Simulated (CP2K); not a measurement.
```cif
data_structure
_symmetry_space_group_name_H-M 'P 1'
_symmetry_Int_Tables_number 1
_cell_length_a 3.8062
_cell_length_b 3.8062
_cell_length_c 3.8062
_cell_angle_alpha 90.000
_cell_angle_beta 90.000
_cell_angle_gamma 90.000
_cell_volume 55.14
loop_
_atom_site_label
_atom_site_type_symbol
_atom_site_fract_x
_atom_site_fract_y
_atom_site_fract_z
_atom_site_occupancy
W1 W 0.00000 0.00000 0.00000 1
O1 O 0.50000 0.00000 0.00000 1
O2 O 0.00000 0.50000 0.00000 1
O3 O 0.00000 0.00000 0.50000 1
```

Space group Pm-3m; a structure from a database of computed crystals, not necessarily the ambient phase.

All numbers below come from Kohn-Sham DFT of a periodic cell, PBE, GTH-PBE with SR-DZVP basis in CP2K 2026.2.

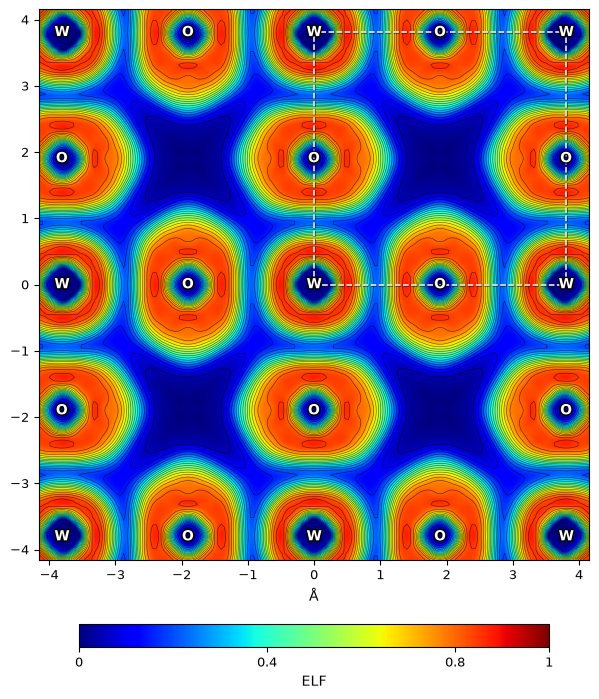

WO$_{3}$. Electron localisation function on the (010) plane of the conventional cell.

In a pseudopotential calculation such maps are meaningful between the atoms, not at the nuclei.

### Describe what can be read from this map.

- Atoms in the plane: W and O.
- W–O (1.90 Å): the ELF peaks at about 0.90 in the valence shell of O, 0.5 Å from its nucleus, and drops to about 0.20 between the two atoms.
- The features right at W lie inside the core regions, where the map follows smoothed inner orbitals and isn't to be read closely.

Cost: the PBE single point behind this (4 atoms in its input) took 16 s of wall time on 4 MPI ranks of Intel Xeon Platinum 8259CL (Skylake/Cascade Lake). Launch command: `OMP_NUM_THREADS=1 mpirun -n 4 cp2k.psmp -i wo3_scf.inp -o wo3_scf.out`. The host was shared with other jobs.
